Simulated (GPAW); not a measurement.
# KBr with and without local fields

KBr in the cubic space group Fm3̄m, a = 6.600 Å. GPAW computed the response with LDA, with local fields in the random-phase approximation (RPA), on a mesh of 18 × 18 × 18 k-points, with Lorentzian lines of 0.20 eV full width, widened afterwards by a Gaussian of 0.22 eV to dampen the ripples of the k-mesh.

An outer field makes the electrons answer unevenly within the cell, and that unevenness acts back on them. Leaving it out gives the dashed curve.

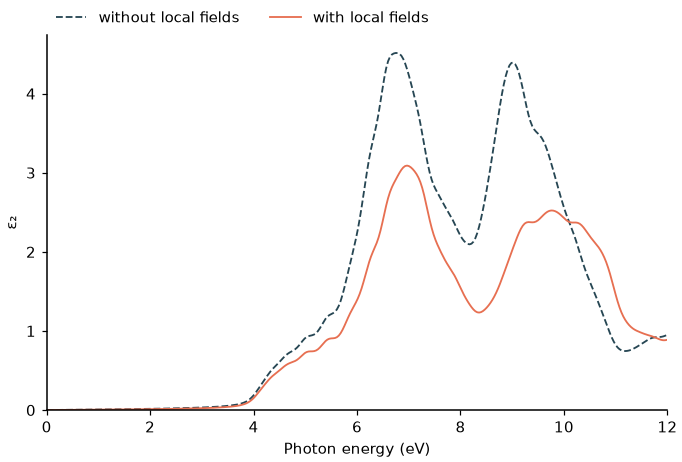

Local fields take the electrons' dielectric constant ε∞ from 2.95 to 2.46, a change of −16.6 %. Over the range shown they shrink the area under ε₂ by 26 %.

Small bumps, above all near the onset, can be left over from the k-mesh. The attraction between electron and hole is left out; with a gap this wide it binds excitons that shape the first part of a measured spectrum. Since LDA tends to underestimate gaps, a measured spectrum probably starts at higher energy, and what the run absorbs below the true gap is an error of the functional.

Wall times in the study that this comes from, which may hold more runs than are used here (GPAW, LDA, KBr, 2 atoms, cutoff 450 eV), all on 1 thread of Intel Xeon 6975P-C (Granite Rapids), shared host:

| run | k-mesh | local-field cutoff | wall time |
| --- | --- | --- | --- |
| SCF | 6×6×6 | – | 3.2 s |
| states at fixed density | 18×18×18 | – | 3 min |
| dielectric function | 18×18×18 | 100 eV | 34 s |

Each time is that of one step. Some steps read the files of earlier runs, which need not all be listed here.
